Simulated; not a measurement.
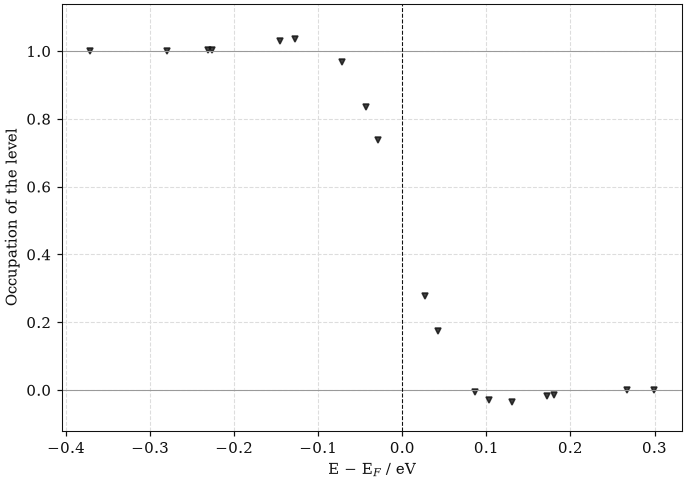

Occupations of the one-electron levels of the k mesh against their energy, from a run on CsSO$_{3}$, space group R3m (No. 160), 5 atoms in the cell, with the program.

Name the smearing function and its width.

Answer. Methfessel-Paxton smearing with a width of 0.1 eV. The occupations overshoot on both sides, up to 1.035 below the Fermi level and down to −0.035 above it; for the first-order scheme these extremes (±0.035) lie 1.22 widths, here 0.12 eV, from the Fermi level.

Timing: the run behind this (5 atoms in its input) took 12 s of wall time on one thread of Arm Neoverse V1. The host was shared with other jobs. The program was a development build.
